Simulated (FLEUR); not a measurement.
## Sn: 5 runs along one coordinate

System: Sn (I4₁/amd, 2 atoms in the cell).
Method: Kohn-Sham DFT of a periodic cell, r2SCAN, all-electron, no spin polarisation (FLEUR MaX-R8.1 (later development tree)).

The 5 runs differ only in the geometry, by an even scaling of the cell at fixed fractional positions. The structure derives from a Materials Project entry.

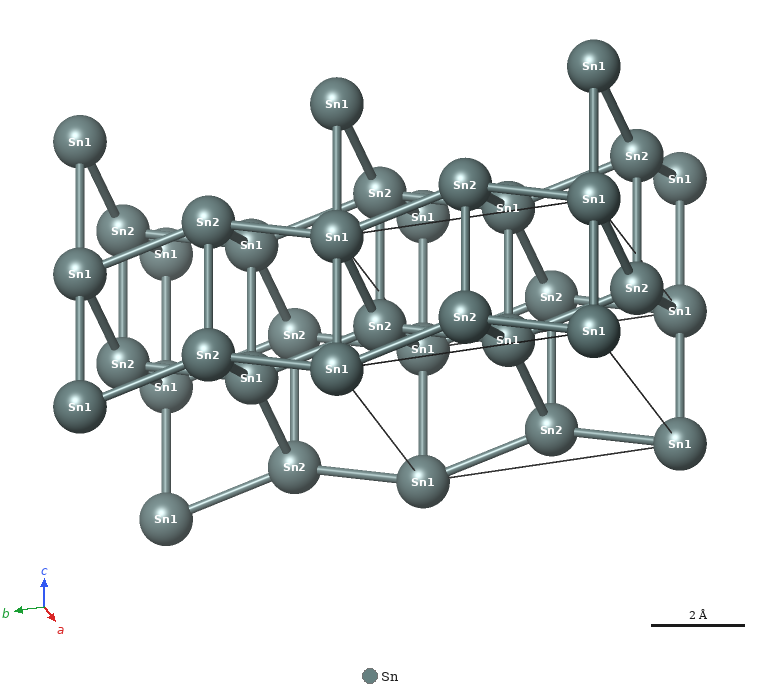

Figure 1. The structure of run 3 (ball-and-stick view of the cell 2 times as large as that of the calculation, set on its symmetry axes, repeated 1 × 2 × 2, seen at an oblique angle; atoms are numbered from 1 in the order of the input).

## Input of run 3
```
<?xml version="1.0" encoding="UTF-8" standalone="no"?>
<fleurInput fleurInputVersion="0.39">
   <comment>
      Sn                                                                                                  
   </comment>
   <calculationSetup>
      <cutoffs Kmax="4.1" Gmax="12.7" GmaxXC="12.7" numbands="0"/>
      <scfLoop itmax="80" minDistance="0.0001" maxIterBroyd="30" imix="Anderson" alpha="0.05" precondParam="0.0" spinf="2.0" sdNocoIR="T"/>
      <coreElectrons ctail="F" frcor="F" kcrel="0" coretail_lmax="0"/>
      <xcFunctional name="LibXC" relativisticCorrections="F">
         <LibXCName exchange="mgga_x_r2scan" correlation="mgga_c_r2scan"/>
         <AuxGGA exchange="117" correlation="130"/>
      </xcFunctional>
      <magnetism jspins="1"/>
      <soc l_soc="F" theta="0.0" phi="0.0" spav="F"/>
      <expertModes spex="0" secvar="F"/>
      <geometryOptimization l_f="F" forcealpha="1.0" forcemix="BFGS" epsdisp="0.00001" epsforce="0.00001"/>
      <ldaU l_linMix="F" mixParam="0.05" spinf="1.0"/>
   </calculationSetup>
   <cell>
      <bzIntegration valenceElectrons="44.0" mode="hist" fermiSmearingEnergy="0.00183747">
         <kPointListSelection listName="default-1"/>
         <!-- k-points included here -->
         <xi:include xmlns:xi="http://www.w3.org/2001/XInclude" href="kpts.xml"> </xi:include>
      </bzIntegration>
      <!-- symmetry operations included here -->
      <xi:include xmlns:xi="http://www.w3.org/2001/XInclude" href="sym.xml"> </xi:include>
      <bulkLattice scale="1.0000000000">
         <bravaisMatrix>
            <row-1>   -5.5560602283737479     5.5560602283737479     3.0222427495490689</row-1>
            <row-2>    5.5560602283737479    -5.5560602283737479     3.0222427495490689</row-2>
            <row-3>    5.5560602283737479     5.5560602283737479    -3.0222427495490689</row-3>
         </bravaisMatrix>
      </bulkLattice>
   </cell>
   <atomSpecies>
      <species name="Tin (Sn)" element="Sn" atomicNumber="50">
         <mtSphere radius="2.59" gridPoints="879" logIncrement="0.015"/>
         <atomicCutoffs lmax="10" lnonsphr="10"/>
         <electronConfig flipSpins="F">
            <coreConfig>(1s1/2) (2s1/2) (2p1/2) (2p3/2) (3s1/2) (3p1/2) (3p3/2) (3d3/2) (3d5/2)</coreConfig>
            <valenceConfig>(4s1/2) (4p1/2) (4p3/2) (5s1/2) (4d3/2) (4d5/2) (5p1/2) (5p3/2)</valenceConfig>
            <stateOccupation state="(5p1/2)" spinUp="0.333333" spinDown="0.333333"/>
            <stateOccupation state="(5p3/2)" spinUp="0.666667" spinDown="0.666667"/>
         </electronConfig>
         <energyParameters s="5" p="5" d="4" f="4"/>
         <lo type="SCLO" l="0" n="4" eDeriv="0"/>
         <lo type="SCLO" l="1" n="4" eDeriv="0"/>
         <lo type="SCLO" l="1" n="4" eDeriv="1"/>
         <lo type="SCLO" l="2" n="4" eDeriv="2"/>
         <lo type="SCLO" l="3" n="4" eDeriv="2"/>
      </species>
   </atomSpecies>
   <atomGroups>
      <atomGroup species="Tin (Sn)">
         <relPos label="                   1">1.000/8.000 -1.000/8.000 -1.000/4.000</relPos>
         <relPos label="                   2">-1.000/8.000 1.000/8.000 1.000/4.000</relPos>
         <force calculate="T" relaxXYZ="TTT"/>
      </atomGroup>
   </atomGroups>
   <output dos="F" band="F" slice="F">
      <checks vchk="F" cdinf="F"/>
      <bandDOS minEnergy="-.5*Htr" maxEnergy="0.5*Htr" sigma="0.015" storeEVData="T"/>
      <vacuumDOS vacdos="F" integ="F" star="F" nstars="0" locx1="0.0" locy1="0.0" locx2="0.0" locy2="0.0" nstm="0" tworkf="0.0"/>
      <unfoldingBand unfoldBand="F" supercellX="1" supercellY="1" supercellZ="1"/>
      <plotting iplot="0" polar="F">
         <plot TwoD="T" vec1="  1.0  0.0  0.0" vec2="  0.0  1.0  0.0" vec3="  0.0  0.0  1.0" zero="  0.0  0.0  0.0" file="plot"/>
      </plotting>
      <chargeDensitySlicing numkpt="0" minEigenval="0.0" maxEigenval="0.0" nnne="0" pallst="F"/>
      <specialOutput eonly="F"/>
      <moessbauerParams electricFieldGradient="T" isomerShift="T" coreHyperfine="T" valenceHyperfine="T"/>
      <magneticCircularDichroism mcd="F" energyLo="-10.0" energyUp="0.0"/>
   </output>
  <!-- We include the file relax.xml here to enable relaxations (see documentation) -->
  <xi:include xmlns:xi="http://www.w3.org/2001/XInclude" href="relax.xml"> <xi:fallback/> </xi:include>
</fleurInput>
```

Command:
```bash
inpgen -f crystal.txt -profile fastHighL; fleur_MPI
```

Run 4 has the same physical settings and fractional positions; its lattice vectors (Å) are:
```
  -2.978831    2.978831    1.620348
   2.978831   -2.978831    1.620348
   2.978831    2.978831   -1.620348
```

## Results, with one run withheld

| run | volume per atom (Å³) | free energy per atom, from the lowest run given (meV) |
| --- | --- | --- |
| 1 | 25.991 | 18.43 |
| 2 | 26.544 | 7.80 |
| 3 | 27.650 | 0.00 |
| 4 | 28.756 | ? |
| 5 | 29.309 | 14.95 |

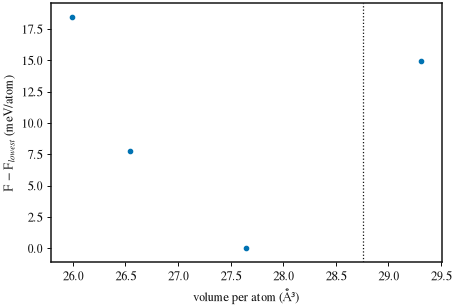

Figure 2. Free energy per atom of the runs given; the dotted line marks run 4.

Estimate the energy of run 4 from the others.

A quadratic polynomial in V^(−2/3) (the Birch–Murnaghan form), fitted to the 4 runs given, misses them by at most 0.08 meV per atom. With x = V^(−2/3) − 0.11023 Å⁻², it reads F = 0.61527 + 1513.8 x + 8.6679e+05 x² (meV per atom). At run 4 it gives 6.83 meV per atom, and the run itself gives 6.92. The fit has its minimum at 27.652 Å³ per atom, where V d²F/dV² gives 53.4 GPa. Cell shape and fractional positions are held, so this is the stiffness under even scaling; the relaxed bulk modulus wasn't computed.

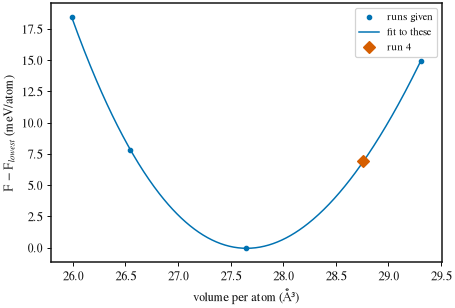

Figure 3. The fit and the withheld run.

## End of the output (run 4)
```
[...]
The functional 'Perdew, Burke & Ernzerhof' is a correlation functional, it belongs to the 'GGA' family and is defined in the reference(s):
[1] J. P. Perdew, K. Burke, and M. Ernzerhof.,  Phys. Rev. Lett. 77, 3865 (1996)
[2] J. P. Perdew, K. Burke, and M. Ernzerhof.,  Phys. Rev. Lett. 78, 1396 (1997)
 Using same functional for VXC and EXC

 Iteration:    10   Distance:       0.00302506 me/bohr^3
The functional 'Hammer, Hansen, and Norskov' is an exchange functional, it belongs to the 'GGA' family and is defined in the reference(s):
[1] B. Hammer, L. B. Hansen, and J. K. Nørskov.,  Phys. Rev. B 59, 7413 (1999)
The functional 'Perdew, Burke & Ernzerhof' is a correlation functional, it belongs to the 'GGA' family and is defined in the reference(s):
[1] J. P. Perdew, K. Burke, and M. Ernzerhof.,  Phys. Rev. Lett. 77, 3865 (1996)
[2] J. P. Perdew, K. Burke, and M. Ernzerhof.,  Phys. Rev. Lett. 78, 1396 (1997)
 Using same functional for VXC and EXC

 Iteration:    11   Distance:       0.00020640 me/bohr^3
The functional 'Hammer, Hansen, and Norskov' is an exchange functional, it belongs to the 'GGA' family and is defined in the reference(s):
[1] B. Hammer, L. B. Hansen, and J. K. Nørskov.,  Phys. Rev. B 59, 7413 (1999)
The functional 'Perdew, Burke & Ernzerhof' is a correlation functional, it belongs to the 'GGA' family and is defined in the reference(s):
[1] J. P. Perdew, K. Burke, and M. Ernzerhof.,  Phys. Rev. Lett. 77, 3865 (1996)
[2] J. P. Perdew, K. Burke, and M. Ernzerhof.,  Phys. Rev. Lett. 78, 1396 (1997)
 Using same functional for VXC and EXC

 Iteration:    12   Distance:       0.00019728 me/bohr^3
The functional 'Hammer, Hansen, and Norskov' is an exchange functional, it belongs to the 'GGA' family and is defined in the reference(s):
[1] B. Hammer, L. B. Hansen, and J. K. Nørskov.,  Phys. Rev. B 59, 7413 (1999)
The functional 'Perdew, Burke & Ernzerhof' is a correlation functional, it belongs to the 'GGA' family and is defined in the reference(s):
[1] J. P. Perdew, K. Burke, and M. Ernzerhof.,  Phys. Rev. Lett. 77, 3865 (1996)
[2] J. P. Perdew, K. Burke, and M. Ernzerhof.,  Phys. Rev. Lett. 78, 1396 (1997)
 Using same functional for VXC and EXC

 Iteration:    13   Distance:       0.00002588 me/bohr^3

 ********************************************************************
 Run finished successfully
 Stop message:
   all done
 ********************************************************************
```

Cost: 5 timed runs behind this (r2SCAN equation of state; inputs of 2 atoms) took 62 to 76 s of wall time each (median 65 s), on one thread of Intel Xeon 6975P-C (Granite Rapids). The hosts were shared, so the times are rough.
